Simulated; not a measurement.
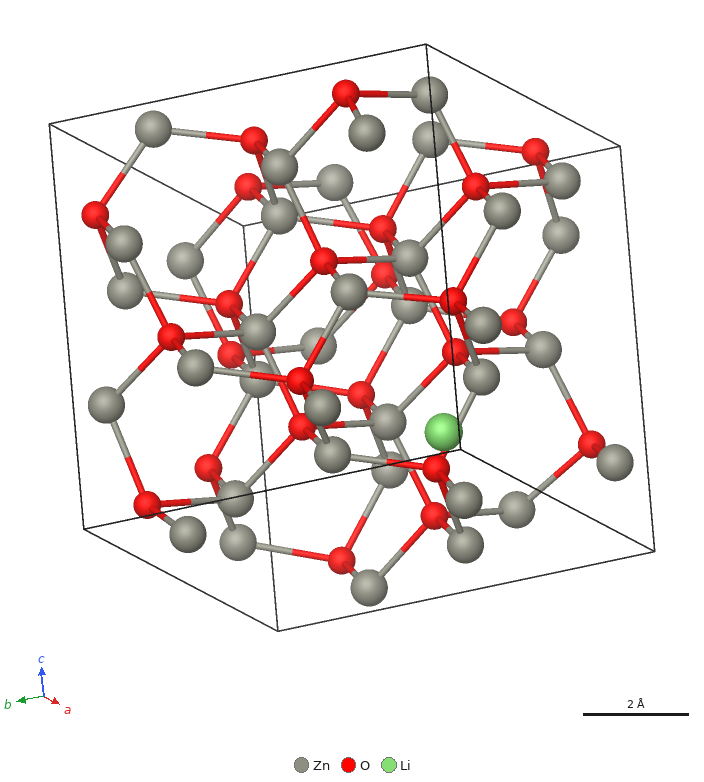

Fig. 1: The input geometry (ball-and-stick view of the cell of the calculation, seen at an oblique angle). An atom can appear more than once, as a periodic image. Near neighbours in the periodic cell (some may lie outside the picture): Zn has 4 O at 1.93 to 2.08 Å; O has 4 Zn at 1.93 to 2.03 Å; O has 1 Li at 1.93 Å and 4 Zn at 2.03 to 2.08 Å; Li has 3 O at 1.93 Å.

# Run report: LiZn24O24, single-point calculation (part 1 of 2)

- system: LiZn24O24 (defect cell, 49 atoms in the cell)
- method: DFT, PBE, plane waves, PAW, spin-polarised

The structure derives from a Materials Project entry.

Input:
```yaml
crystal:
  lattice:
    - [-3.2793907795, -5.6800714478, 5.2932331742]
    - [6.5587815588, -1.0e-10, 5.2932331742]
    - [-3.2793907794, 5.6800714478, 5.2932331742]
  atoms:
    - { symbol: Zn, position: [0.6649357697, 0.504959635, 0.334335874] }
    - { symbol: Zn, position: [0.504959635, 0.334335874, 0.6649357697] }
    - { symbol: Zn, position: [0.831380623, 0.67082628, -5.76546e-05] }
    - { symbol: Zn, position: [0.4892032398, 0.8346574093, 0.1657477042] }
    - { symbol: Zn, position: [0.8346574093, 0.1657477042, 0.4892032398] }
    - { symbol: Zn, position: [-0.0040619413, 0.3485143502, 0.1707038124], spin: 0.1 }
    - { symbol: Zn, position: [0.334335874, 0.6649357697, 0.504959635] }
    - { symbol: Zn, position: [0.67082628, -5.76546e-05, 0.831380623] }
    - { symbol: Zn, position: [0.1657477042, 0.4892032398, 0.8346574093] }
    - { symbol: Zn, position: [0.1707038124, -0.0040619413, 0.3485143502], spin: 0.1 }
    - { symbol: Zn, position: [-5.76546e-05, 0.831380623, 0.67082628] }
    - { symbol: Zn, position: [0.3485143502, 0.1707038124, -0.0040619413], spin: 0.1 }
    - { symbol: Zn, position: [0.497724761, 0.1697870783, 0.3373254608] }
    - { symbol: Zn, position: [0.3336354583, -0.0003343648, 0.6722160818] }
    - { symbol: Zn, position: [0.6722160818, 0.3336354583, -0.0003343648] }
    - { symbol: Zn, position: [0.3373254608, 0.497724761, 0.1697870783] }
    - { symbol: Zn, position: [0.6641426587, 0.8339263652, 0.5040393126] }
    - { symbol: Zn, position: [0.8123325512, -0.0068409385, 0.1707227028], spin: 0.1 }
    - { symbol: Zn, position: [0.1697870783, 0.3373254608, 0.497724761] }
    - { symbol: Zn, position: [0.5040393126, 0.6641426587, 0.8339263652] }
    - { symbol: Zn, position: [-0.0068409385, 0.1707227028, 0.8123325512], spin: 0.1 }
    - { symbol: Zn, position: [-0.0003343648, 0.6722160818, 0.3336354583] }
    - { symbol: Zn, position: [0.8339263652, 0.5040393126, 0.6641426587] }
    - { symbol: Zn, position: [0.1707227028, 0.8123325512, -0.0068409385], spin: 0.1 }
    - { symbol: O, position: [0.7930171653, 0.6305935039, 0.4585525968] }
    - { symbol: O, position: [0.6305935039, 0.4585525968, 0.7930171653] }
    - { symbol: O, position: [0.9606825372, 0.7991208762, 0.1251023035] }
    - { symbol: O, position: [0.6138076422, 0.9581492226, 0.297497366] }
    - { symbol: O, position: [0.9581492226, 0.297497366, 0.6138076422] }
    - { symbol: O, position: [0.1276446636, 0.4650418101, 0.2927542318] }
    - { symbol: O, position: [0.4585525968, 0.7930171653, 0.6305935039] }
    - { symbol: O, position: [0.7991208762, 0.1251023035, 0.9606825372] }
    - { symbol: O, position: [0.297497366, 0.6138076422, 0.9581492226] }
    - { symbol: O, position: [0.2927542318, 0.1276446636, 0.4650418101] }
    - { symbol: O, position: [0.1251023035, 0.9606825372, 0.7991208762] }
    - { symbol: O, position: [0.4650418101, 0.2927542318, 0.1276446636] }
    - { symbol: O, position: [0.6288326601, 0.2949194522, 0.4568218652] }
    - { symbol: O, position: [0.4650458934, 0.1269334825, 0.7907875526] }
    - { symbol: O, position: [0.7907875526, 0.4650458934, 0.1269334825] }
    - { symbol: O, position: [0.4568218652, 0.6288326601, 0.2949194522] }
    - { symbol: O, position: [0.7965809485, 0.9619511129, 0.6235174049] }
    - { symbol: O, position: [0.9642534021, 0.1232582078, 0.2796305456], spin: 0.1 }
    - { symbol: O, position: [0.2949194522, 0.4568218652, 0.6288326601] }
    - { symbol: O, position: [0.6235174049, 0.7965809485, 0.9619511129] }
    - { symbol: O, position: [0.1232582078, 0.2796305456, 0.9642534021], spin: 0.1 }
    - { symbol: O, position: [0.1269334825, 0.7907875526, 0.4650458934] }
    - { symbol: O, position: [0.9619511129, 0.6235174049, 0.7965809485] }
    - { symbol: O, position: [0.2796305456, 0.9642534021, 0.1232582078], spin: 0.1 }
    - { symbol: Li, position: [0.0776057682, 0.0776057682, 0.0776057682], spin: 0.1 }
  host:
    lattice:
      - [3.2793907794, 0.0, 0.0]
      - [-1.6396953897, 2.8400357239, 0.0]
      - [0.0, 0.0, 5.2932331742]
    atoms:
      - { symbol: Zn, position: [0.6666666667, 0.3333333333, 0.5006044116] }
      - { symbol: Zn, position: [0.3333333333, 0.6666666667, 0.0006044116] }
      - { symbol: O, position: [0.6666666667, 0.3333333333, 0.8797055884] }
      - { symbol: O, position: [0.3333333333, 0.6666666667, 0.3797055884] }
basis:
  ecutwfc: "250 eV"
  xc_grid: 2
  ecutrho_ratio: 8
kpoints:
  mp_grid: { grid: [3, 3, 3], shift: [0.0, 0.0, 0.0] }
hamiltonian:
  xc: pbe
scf:
  occupations: { method: gaussian, width: 0.01 }
  algorithm: direct_min
output:
  forces: true
  eigenvalues: true
magnetization:
  spin_polarized: true
```

Command:
```bash
dft run input.yaml --threads 4 --pin off --max-ram 10240MiB --backend cpu --events-out ev --progress --plain --runs-dir out
```

What the program printed:
```
Warning: basis.ecutwfc = 250 eV is below the records' recommended 420 eV, and the density's cutoff is lower with it unless basis.ecutrho_ratio is high enough to keep the records' density cutoff: compare with a run at a higher cutoff
Engine: dft, x86_64-unknown-linux-gnu
Pseudopotentials: kind: paw
Pseudopotential: Zn, paw, valence charge 12, recommended cutoff 420 eV (normal), Zn.paw
Pseudopotential: O, paw, valence charge 6, recommended cutoff 420 eV (normal), O.paw
Pseudopotential: Li, paw, valence charge 3, recommended cutoff 420 eV (normal), Li.paw
Functional definition: PBE
  parameter kappa = 0.804
  parameter beta = 0.06672455060314922
  exchange = pbe_x(kappa = kappa, mu = beta*pi^2/3)
  correlation = pbe_c(beta = beta)
Crystal: 49 atoms, lattice volume = 591.588 Å³
Basis set: ecut = 250 eV, 5347 PW (Γ), exchange–correlation on 128×128×128 points (8 copies of the dense FFT grid, shifted against one another)
Bands: 267, of which v1, the nominal top of the filled ones, is band 218 counted from 1 (217 counted from 0)
Symmetry: 3 space group operations
Space group: R3 (ITA 146), of the structure as read, at distance tolerance 8.4e-5 Å
Magnetic group: BNS 146.10 (UNI 1240), of the structure as read, at distance tolerance 8.4e-5 Å
k-points: 6 of 27 (time reversal used)
Non-local potential: Zn, projectors of the file, l = 0: 2, l = 1: 2, l = 2: 3, l = 3: 1
Non-local potential: O, projectors of the file, l = 0: 2, l = 1: 2, l = 2: 1
Non-local potential: Li, projectors of the file, l = 0: 3, l = 1: 2, l = 2: 1
PAW form: soft (Blöchl's): semilocal exchange-correlation on the pseudo side does not see the compensation charge
PAW one-centre angular grid: Zn, 590 points (default); XC on 64 Gauss nodes
PAW one-centre angular grid: O, 110 points (default); XC on 64 Gauss nodes
PAW one-centre angular grid: Li, 110 points (default); XC on 64 Gauss nodes
Initial density: superposition of atomic densities (chi_scale 0.1, normalization cell, long waves kept (reshape's long-wave potential 0.03 eV rms))
Starting moments: Σ|m| = 1 μB on 10 of 49 sites
Initial wavefunctions: pseudopotential atomic-orbital guess
Functional: x = pbe(κ = 0.804, μ = 0.2195149727645171), c = pbe(β = 0.06672455060314922)
iter 1 solved again at ethr=7.73e-3 eV; its pass at ethr=1.00e-1 eV (dr2=3.36e1 eV) is discarded
SCF iter   1: F=—  HF=-93437.225581 eV  |F-HF|=—  |Δ(HF+E_count)|=         —  Δρ=5.47e-2 (↑5.18e-2 ↓5.47e-2)  dr2=3.28e1  dr2_m=1.57e-1  M=0.037 μB ∫|m|=0.100 μB  β_m=0.30  ethr=7.73e-3  ⟨swp⟩=7.9  Hψ=16281  notcnv=0
preconditioner: auto → Resta (q_TF=auto, 2.592 Å⁻¹)  ε∞=6.3  [insulator: Δε(μ)=0.074 eV  Ē_g=13.783 eV  σ=0.010 eV  W_gap=0.83  n_scr=172 (ndim 8)  ℏωp=31.8 eV  f_vac=0.000  D(μ)=7.90/eV (n_scr^D=32)  ε∞_Penn≈6.3]
spin=Collinear: Resta preconditioning applied to the charge; magnetization (m = ρ↑ − ρ↓) channel mixes plain (no charge-response kernel on spin).
SCF iter   2: F=—  HF=-93430.680015 eV  |F-HF|=—  |Δ(HF+E_count)|=    6.55e0  Δρ=3.52e-2 (↑3.29e-2 ↓3.52e-2)  dr2=1.43e1  dr2_m=7.91e-2  M=0.035 μB ∫|m|=0.081 μB  β_m=0.30  ethr=7.54e-3  ⟨swp⟩=3.2  Hψ=6451  notcnv=0
SCF iter   3: F=—  HF=-93425.223322 eV  |F-HF|=—  |Δ(HF+E_count)|=    5.46e0  Δρ=1.15e-2 (↑9.84e-3 ↓1.15e-2)  dr2=2.68e0  dr2_m=3.99e-2  M=0.031 μB ∫|m|=0.066 μB  β_m=0.30  ethr=3.30e-3  ⟨swp⟩=4.0  Hψ=6773  notcnv=0
iter 4 solved again at ethr=3.27e-5 eV; its pass at ethr=6.16e-4 eV (dr2=1.42e-1 eV) is discarded
SCF iter   4: F=—  HF=-93423.948070 eV  |F-HF|=—  |Δ(HF+E_count)|=    1.28e0  Δρ=4.00e-3 (↑4.00e-3 ↓3.38e-3)  dr2=1.44e-1  dr2_m=2.02e-2  M=0.025 μB ∫|m|=0.054 μB  β_m=0.30  ethr=3.27e-5  ⟨swp⟩=9.0  Hψ=14949  notcnv=4  defer=59
SCF iter   5: F=—  HF=-93424.006887 eV  |F-HF|=—  |Δ(HF+E_count)|=   5.88e-2  Δρ=3.34e-3 (↑3.34e-3 ↓2.72e-3)  dr2=9.03e-2  dr2_m=1.03e-2  M=0.021 μB ∫|m|=0.043 μB  β_m=0.30  ethr=3.27e-5  ⟨swp⟩=5.8  Hψ=6577  notcnv=0  defer=25
SCF iter   6: F=—  HF=-93424.096587 eV  |F-HF|=—  |Δ(HF+E_count)|=   8.97e-2  Δρ=1.23e-3 (↑1.11e-3 ↓1.23e-3)  dr2=6.20e-3  dr2_m=5.30e-3  M=0.016 μB ∫|m|=0.034 μB  β_m=0.30  ethr=2.08e-5  ⟨swp⟩=5.8  Hψ=8394  notcnv=0  defer=17
SCF iter   7: F=—  HF=-93424.105231 eV  |F-HF|=—  |Δ(HF+E_count)|=   8.64e-3  Δρ=8.38e-4 (↑7.68e-4 ↓8.38e-4)  dr2=1.26e-3  dr2_m=2.74e-3  M=0.013 μB ∫|m|=0.027 μB  β_m=0.30  ethr=1.43e-6  ⟨swp⟩=4.9  Hψ=7392  notcnv=0  defer=30
Mixer restart at iter 7: flushing history
spin-set hold released at iteration 7 (site moments contracting): the magnetisation degrees of freedom join the quasi-Newton model from the next iteration; the mixer history was flushed
SCF iter   8: F=—  HF=-93424.108352 eV  |F-HF|=—  |Δ(HF+E_count)|=   3.12e-3  Δρ=6.25e-4 (↑5.49e-4 ↓6.25e-4)  dr2=7.73e-4  dr2_m=1.42e-3  M=0.010 μB ∫|m|=0.022 μB  ethr=2.91e-7  ⟨swp⟩=3.8  Hψ=5963  notcnv=0  defer=19
Mixer restart at iter 8: flushing history
SCF iter   9: F=—  HF=-93424.112591 eV  |F-HF|=—  |Δ(HF+E_count)|=   4.24e-3  Δρ=5.33e-5 (↑5.10e-5 ↓5.33e-5)  dr2=4.27e-5  dr2_m=7.61e-6  M=0.001 μB ∫|m|=0.004 μB  ethr=1.78e-7  ⟨swp⟩=4.9  Hψ=9248  notcnv=0  defer=15
SCF iter  10: F=—  HF=-93424.112596 eV  |F-HF|=—  |Δ(HF+E_count)|=   4.80e-6  Δρ=1.71e-5 (↑1.41e-5 ↓1.71e-5)  dr2=3.64e-6  dr2_m=4.62e-7  M=0.000 μB ∫|m|=0.001 μB  ethr=9.83e-9  ⟨swp⟩=3.9  Hψ=7792  notcnv=0  defer=14
SCF iter  11: F=—  HF=-93424.112595 eV  |F-HF|=—  |Δ(HF+E_count)|=   1.05e-6  Δρ=1.78e-6 (↑1.63e-6 ↓1.78e-6)  dr2=1.22e-8  dr2_m=1.26e-8  M=0.000 μB ∫|m|=0.000 μB  ethr=8.37e-10  ⟨swp⟩=2.8  Hψ=5855  notcnv=0  defer=14
SCF iter  12: F=-93424.112595 eV  HF=-93424.112595 eV  |F-HF|=2.62e-10  |Δ(HF+E_count)|=   8.28e-9  Δρ=2.74e-7 (↑2.32e-7 ↓2.74e-7)  dr2=4.01e-10  dr2_m=2.53e-10  M=0.000 μB ∫|m|=0.000 μB  ethr=5.77e-12 (applied; sched 2.81e-12)  ⟨swp⟩=3.9  Hψ=8311  notcnv=0  defer=14
SCF iter  13: F=-93424.112595 eV  HF=-93424.112595 eV  |F-HF|=2.47e-10  |Δ(HF+E_count)|=    0.00e0  Δρ=2.74e-7 (↑2.32e-7 ↓2.74e-7)  dr2=4.01e-10  dr2_m=2.53e-10  M=0.000 μB ∫|m|=0.000 μB  ethr=5.78e-12 (applied; sched 1.00e-12)  ⟨swp⟩=15.8  Hψ=8484  notcnv=6
SCF 1 converged in 13 iterations: F = -93424.112595 eV  dr2 = 4.01e-10
  greatest PAW one-centre occupation: 0.998 electrons in one spin orbital (limit 2), on the Li atom at site 48 (counted from 0), in its partial waves of l = 0
```

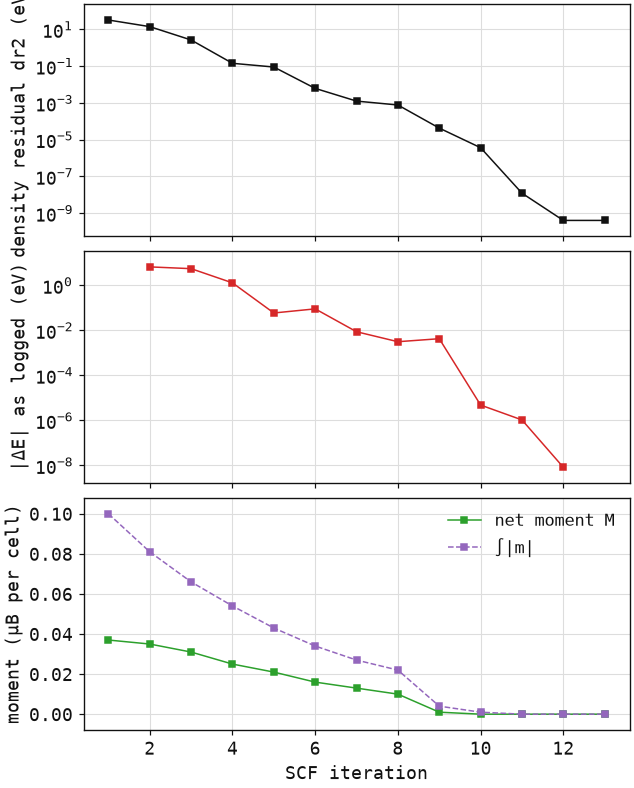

Fig. 2: Convergence of the self-consistent field: density residual dr2, size of the energy change and magnetic moment against the SCF iteration. The residual falls almost steadily, with no more than small rises. The net moment stays at 0.0 μB per cell, and ∫|m| falls to zero.

```
WARN: the starting moments were not kept: the SCF closed with an absolute magnetisation of 2.9e-5 μB, where they sum to 1 μB in size (10 sites). That is at most 0.1 of that sum. Measured as dr2_m measures the in/out step, that magnetisation stands 6.2e-11 eV from none, at or under the dr2_threshold of 1.0e-7 eV: it is no larger than a step whose dr2_m would equal this threshold. The system may hold no moment; this SCF shows only that its start led to no more than that. To try another start: raise the starting moments (crystal.atoms[].spin, magnetization.per_species, magnetization.initial_magnetization, or on a non-collinear deck that types none of these the spinor_matrix: blocks that start its atoms; where the total moment is fixed, keep their sum and leave initial_magnetization as it is; typed ones take the place of any that the run laid by itself, positive ones on a crystal's lanthanoids without a Hubbard term where scf.initial_density.shell_occupations: [] is typed) or, if the notice of its spin-set hold's release reads "site moments contracting" or "site moments show no strong build", lengthen the hold (scf.mixing.spin_hold: { on: { confirm: 4 } }). Each may lead to a state that holds a moment. A second SCF, from the converged charge density, with the starting moments and any scf.initial_density.shell_occupations laid on it anew, would have followed, and was not run: the deck does not ask for one (magnetization.retry_lost_moments is false, the default). To let it run, set magnetization.retry_lost_moments: true and run the deck again, where that key's refused combinations let it; where memory then withholds it, that run's warning says so.
SCF converged after 13 iterations
Magnetization: 0.0000 μB (217.5000 up, 217.5000 down)
Absolute magnetization: 0.0000 μB (∫|ρ↑−ρ↓|, with the PAW one-centre terms)
Spin contamination: 0.0000 ħ² per cell (⟨S²⟩ above its minimum at these occupations)
Per-site moments (μB) at R_I (Å): [(-3.6379900972941406e-9, 0.8234151436039499), (-3.637990204043918e-9, 0.8234151436039493), (-2.6865581877758915e-9, 0.8221188481592941), (-2.1878936325668425e-8, 0.8203752126323473), (-2.187893620687139e-8, 0.8203752126323476), (-1.73933844281795e-8, 0.8072429311846816), (-3.6379901497531774e-9, 0.8234151436039497), (-2.6865582271145083e-9, 0.8221188481592944), (-2.187893616976175e-8, 0.8203752126323474), (-1.7393384422275798e-8, 0.8072429311846812), (-2.6865583882520023e-9, 0.8221188481592938), (-1.7393384443003782e-8, 0.8072429311846816), (-1.638951655060232e-9, 0.8208566162482568), (2.2402880496028848e-9, 0.8222354396085815), (2.2402881648238774e-9, 0.8222354396085808), (-1.6389515595790638e-9, 0.820856616248257), (-8.906822835988229e-10, 0.82111841866765), (2.033922781241118e-8, 0.7970396694164864), (-1.6389515292365187e-9, 0.8208566162482566), (-8.906822976718761e-10, 0.82111841866765), (2.0339227960479303e-8, 0.7970396694164865), (2.2402880066741292e-9, 0.8222354396085807), (-8.90682195059981e-10, 0.8211184186676502), (2.03392280228111e-8, 0.7970396694164865), (1.201248912723294e-7, 0.8211184186676502), (1.2012489147399718e-7, 0.82111841866765), (-5.954877301624669e-7, 0.8286610741829579), (-2.027906452283902e-7, 0.7970396694164864), (-2.0279064530852798e-7, 0.7970396694164865), (-1.4727496955431598e-7, 0.8093020481803909), (1.2012489126972893e-7, 0.82111841866765), (-5.954877300845124e-7, 0.8286610741829585), (-2.0279064542111047e-7, 0.7970396694164865), (-1.4727496995043846e-7, 0.8093020481803908), (-5.954877299751813e-7, 0.8286610741829579), (-1.4727496985142393e-7, 0.8093020481803899), (4.110632472654066e-8, 0.8203752126323476), (-1.462494376028041e-7, 0.8072429311846816), (-1.46249437445115e-7, 0.8072429311846816), (4.110632486375419e-8, 0.8203752126323473), (6.8349572890449e-9, 0.8245319823251441), (2.981426940676277e-6, 0.7950236523701464), (4.1106324931487745e-8, 0.8203752126323474), (6.834957282297193e-9, 0.824531982325145), (2.981426940616828e-6, 0.7950236523701463), (-1.4624943765319134e-7, 0.8072429311846812), (6.834957237275929e-9, 0.8245319823251447), (2.981426940653355e-6, 0.7950236523701463), (-2.053426842645827e-7, 0.7950236523701463)]
Free energy (F): -93424.112595 eV
Harris-Foulkes:  -93424.112595 eV  (|F-HF|=2.47e-10)
Internal energy: -93424.112113 eV  (E = F + TS)
E sigma→0 (E₀):  -93424.112354 eV
Entropy (-TS):   -0.000482 eV (-0.010 meV/atom)
Fermi energy:    8.884943 eV
--- Per-component energies (eV) ---
  E_band       = 377.122230
  E_kinetic    = 7550.883841
  E_local      = -48634.596072  (includes V_loc(G=0)·N_el)
  E_nonlocal   = 16150.673289
  E_hartree    = 20015.860365
  E_xc         = -5094.069973
  E_vxc        = -3547.552264  (∫ρ·V_xc dr)
  E_paw        = -48031.454505  (= ΣΔE_a)
  E_vpaw       = -11174.027749  (= ΣTr[D̂ρ^β])
  E_aug_tail   = 0.020551  (compensation charges beyond the density's cutoff)
  E_ewald      = -35381.429611
  E_smearing   = -0.000482  (= −TS)
  E_closure    = -0.000000  (closes the sum)
  Σ components = -93424.112595   (vs F -93424.112595, Δ=0.00e0)
```

Timing: a run of the calculation behind this (49 atoms in its input) took 2.3 min of wall time on 4 threads of Intel Xeon 6975P-C (Granite Rapids), with a peak memory of 4.1 GiB. The machine was shared with other jobs. The program was a development build.
